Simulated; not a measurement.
# The vacancy V_O in CaO (Fm-3m) at charge 0, part 2 of 2

One charge state (0) of a vacancy in CaO (Fm-3m), run in a cell of 24 host atoms with 1 O taken out.

Plane-wave PAW DFT, r2SCAN; relaxation and single points of a defect supercell.

So far: The structure; Relaxing the atoms, r2SCAN.

## Step 3: Single point

Level of this step: plane-wave PAW DFT, r2SCAN; single point of a neutral defect supercell on the structure relaxed with r2SCAN; PAW set soft_1.

Defect states can disperse in a cell of this size, so the energy is taken again at a 2×2×2 shifted mesh, on the relaxed structure. This run also reports how far each state near the gap is spread.

The sampling is now a 2×2×2 shifted mesh.

q0.point/input.yaml

```yaml
crystal:
  checkpoint: "../q0.relax.run"
  host: checkpoint
basis:
  ecutwfc: 500
  xc_grid: 2
hamiltonian:
  xc: r2scan
  pseudopotentials: { kind: paw, paw: { folder: soft_1 } }
kpoints:
  mp_grid: { grid: [2, 2, 2], shift: [0.5, 0.5, 0.5] }
scf:
  occupations: { method: fermi_dirac, width: 0.01 }
  max_iter: 100
output:
  forces: true
  eigenvalues: true
  charged_corrections:
    epsilon: 3.85
    static_epsilon: 16.67
    defect_position: [0.75, 0.25, 0.5]
  eigenstates: { localisation: true }
  populations: true
  band_densities: [{ bands: [v1, v1] }, { bands: [c1, c1] }]
  write_density: true
  write_potential: true
  volumetric_format: npy
checkpoint:
  read: "../q0.relax.run"
  write: "../q0.point.run"
  compress: false
  write_wavefunctions: false
  write_every: 100000
```

Started as:

```bash
> dft run input.yaml --threads 4 --pin off --max-ram 7536MiB --backend cpu --events-out ev --progress --plain --runs-dir out
```

Numbers of over 12 decimals in the logs are rounded to 6 here.

Log:

```text
[...]
crystal.checkpoint: the structure is that of <dir>, a `relax` run, at its step 7: its result, under r2scan at a charge of 0 e; 23 atoms read, 0 with a starting moment; crystal.structure_sha256 for this input is
[...]
Crystal: 23 atoms, lattice volume = 330.820 Å³
Basis set: ecut = 500 eV, 8407 PW (Γ), exchange–correlation on 100×100×150 points (8 copies of the dense FFT grid, shifted against one another)
Bands: 116, of which v1, the nominal top of the filled ones, is band 93 counted from 1 (92 counted from 0)
Symmetry: 1 space group operations
[...]
k-points: 4 of 8 (time reversal used)
[...]
SCF iter   7: F=-28155.803985 eV  HF=-28155.803985 eV  |F-HF|=2.26e-9  |Δ(HF+E_count)|=   4.55e-8  Δρ=2.23e-6  dr2=2.39e-8  dr2_τ=1.89e-9  ethr=5.38e-11  ⟨swp⟩=14.2  Hψ=3266  notcnv=0
SCF 1 converged in 7 iterations: F = -28155.803985 eV  dr2 = 2.39e-8
[...]
SCF converged after 7 iterations
Free energy (F): -28155.803985 eV
[...]
Internal energy: -28155.803985 eV  (E = F + TS)
E sigma→0 (E₀):  -28155.803985 eV
Fermi energy:    11.125294 eV
[...]
--- Forces (eV/Å), atoms counted from 1 ---
  atom   1  Ca    -0.00785800     0.00508030    -0.00092258
  atom   2  O     -0.01141033     0.02230812     0.02292138
  atom   3  Ca     0.14882594     0.12775821    -0.00322114
  atom   4  O      0.00099025     0.00113954    -0.00057505
  atom   5  Ca    -0.12863678    -0.14421508    -0.00209366
  [... 3 atoms left out ...]
  atom   9  Ca    -0.00728814    -0.00555466    -0.00883961
  atom  10  O     -0.00025535     0.00210721     0.00045527
  [... 5 atoms left out ...]
  atom  16  Ca     0.00052819     0.00678240     0.00453573
  atom  17  O      0.05638145     0.05542814     0.05185570
  [... 2 atoms left out ...]
  atom  20  Ca     0.12506216     0.14883456    -0.00207374
  atom  21  O      0.00097945    -0.00064721     0.00206639
  atom  22  Ca    -0.15533363    -0.12485168     0.00040971
  [... 1 atom left out ...]
  max |Σ_I F_I| component: 2.82e-2 eV/Å
--- Band table (eV) ---
[...]
[... further k-points left out ...]
--- Löwdin populations: 23 sites ---
  site symbol       q [e]
     0     Ca      8.3390
     1      O      7.3753
     2     Ca      8.4791
     3      O      7.3819
     4     Ca      8.4794
  [... 3 atoms left out ...]
     8     Ca      8.4858
     9      O      7.3798
  [... 5 atoms left out ...]
    15     Ca      8.4861
    16      O      7.3763
  [... 2 atoms left out ...]
    19     Ca      8.4792
    20      O      7.3818
    21     Ca      8.4788
  [... 1 atom left out ...]
  spilling = 0.021059 (of n_electrons = 186.000000)
--- Band densities, each state counted as filled ---
  window                                       electrons  max residual (eV)  cut levels
  bands: [v1, v1]                               2.000000             2.6e-9           0
  bands: [c1, c1]                               2.000000             3.0e-4           0
```

It took 16 s on 4 threads of Arm Neoverse V1, shared host; peak memory 1.2 GiB; 59 s of CPU time.

Under r2SCAN at a 2×2×2 shifted mesh the largest force component on this structure is 0.16 eV/Å, so it isn't at rest in these settings.

From eigenstates.tsv, first k-point; energies on the run's zero. The participation number counts the atoms that a state is spread over, of 23; bands count from 0.

```
spin  band  energy (eV)  occupation  participation  largest share on  share
both    87        6.584        2.00            7.9               O21   0.15
both    88        6.628        2.00            8.3               O10   0.21
both    89        6.654        2.00           11.2               O10   0.16
both    90        6.925        2.00           10.6                O4   0.12
both    91        6.970        2.00            8.7               O21   0.14
both    92       10.359        2.00            8.4              Ca16   0.14
both    93       11.710        0.00           19.7               Ca1   0.07
both    94       12.269        0.00           18.6               Ca3   0.07
both    95       12.486        0.00           18.6               Ca7   0.09
both    96       12.660        0.00           15.2              Ca16   0.11
both    97       12.738        0.00           15.1              Ca16   0.11
```

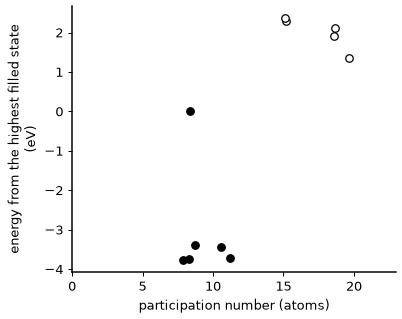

States next to the filling edge at the first k-point: energy against spread. Filled marks are occupied, open marks empty.

Under r2SCAN at the first k-point of a 2×2×2 shifted mesh, the highest filled state is spread over 8 of 23 atoms, and the lowest empty one, 1.35 eV above it, is spread over 20 of 23 atoms.

Löwdin populations of the atoms near the centre, and their excess over far atoms of the same element, which can also hold differences between inequivalent host sites (the log counts sites from 0):

```
atom  distance from the centre (Å)  electrons  excess
 Ca9                          2.42      8.486   0.145
Ca16                          2.43      8.486   0.145
Ca22                          2.45      8.479   0.138
Ca20                          2.45      8.479   0.138
 Ca5                          2.46      8.479   0.138
 Ca3                          2.46      8.479   0.138
 O21                          3.38      7.382   0.006
 O10                          3.38      7.380   0.004
```

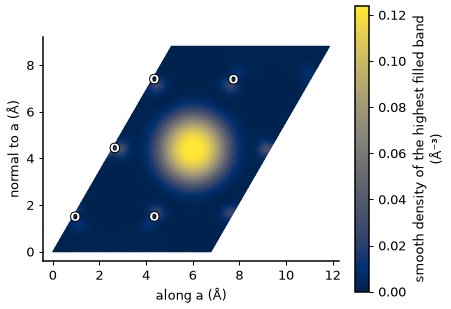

Smooth density of the highest filled band in the ac plane at fractional y = 0.250, through the centre, with atoms of O within 0.45 Å of it.

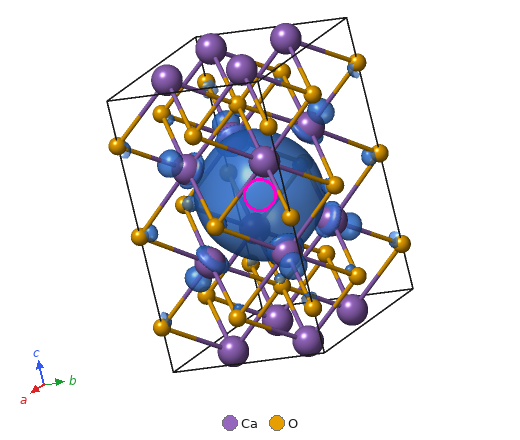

Surface of smooth density of the highest filled band = 0.024 Å⁻³, which holds about 70 % of the integral of its size. A ring marks the centre wherever it is empty.

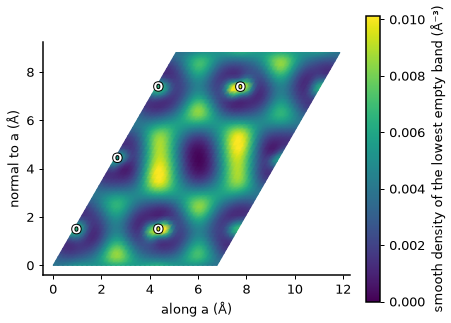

Smooth density of the lowest empty band in the ac plane at fractional y = 0.250, through the centre, with atoms of O within 0.45 Å of it.

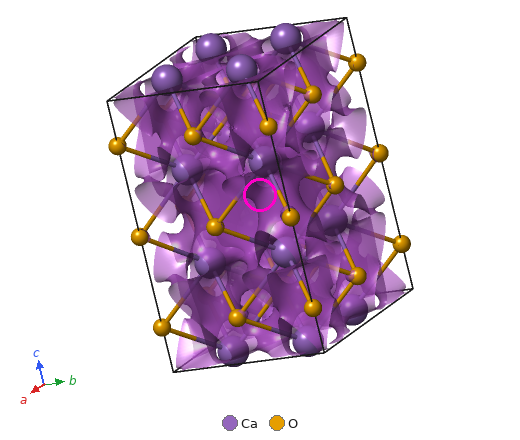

Surface of smooth density of the lowest empty band = 0.0058 Å⁻³, which holds about 70 % of the integral of its size. A ring marks the centre wherever it is empty.

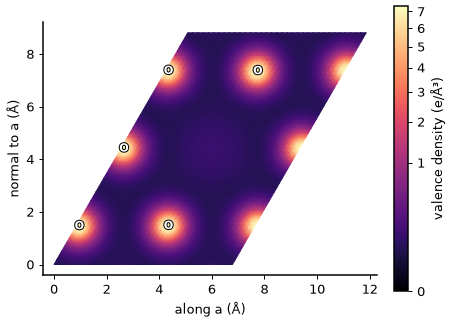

Valence density in the ac plane at fractional y = 0.250, through the centre, with atoms of O within 0.45 Å of it. It is the smooth field of the valence electrons, not physical close to the nuclei. The colour scale is stretched toward low values.

From the caveats of place-levels on the r2SCAN run of this state at a 2×2×2 shifted mesh, each cut to its opening words:

- charge 0: its alignment with the host at atomic sites is doubtful: the mean over the far sites moves by +0.1112 eV from their farther parts to their nearer, more than [...]

## Step 4: Summary of results

* charge: 0
* total moment: none, the run has no spin polarisation
* energy gained in the first finished relaxation of this state as set up: 0.34 eV, from the randomly displaced start
* largest displacement from the ideal sites: 0.06 Å
* atoms nearest to the centre: Ca 2.42, Ca 2.43, Ca 2.45, Ca 2.45, Ca 2.46, Ca 2.46 Å
* highest filled state at the first k-point: spread over 8 of 23 atoms
* lowest empty state at the first k-point: 1.35 eV above it, spread over 20 of 23 atoms

What this shows: At charge 0 the cell relaxes by 0.34 eV from its start (a figure that depends in part on that start) in its first finished relaxation; after the last one (r2SCAN) atoms stand up to 0.06 Å from the ideal sites; at the first k-point the highest filled state is spread over 8 of 23 atoms and the lowest empty one lies 1.35 eV above it. place-levels (r2SCAN) holds charge 0 at 0 μB, and puts (+1/0) at 3.28 eV and (0/−1) at 4.20 eV (with band filling) above the valence top, with a gap of 4.20 eV. The energy fell by 0.341 eV from the randomly displaced start; against the sites as typed, Ca22 ends farthest off, by 0.06 Å, once the mean shift is taken out. Limits: the images are only 6.8 Å apart; r2SCAN makes the gap too small and tends to spread out bound carriers; force components of up to 0.16 eV/Å remain in a run at the final settings.

[Logs are printed without paths, hosts, clocks, repeated set-up lines and the standing remarks that a program may print on its own settings, such as how far it seeks lower states.]

[Hosts, paths, dates, database ids (printed as entryN), source tags and the programs' standing remarks are cut or masked in the printed files.]

[A defect's name tells the site on which it was built; relaxed atoms can leave that site.]

[For some hosts the program warned that the k-mesh of the response run may be too coarse for force constants and the static dielectric constant; such warnings are not shown here.]
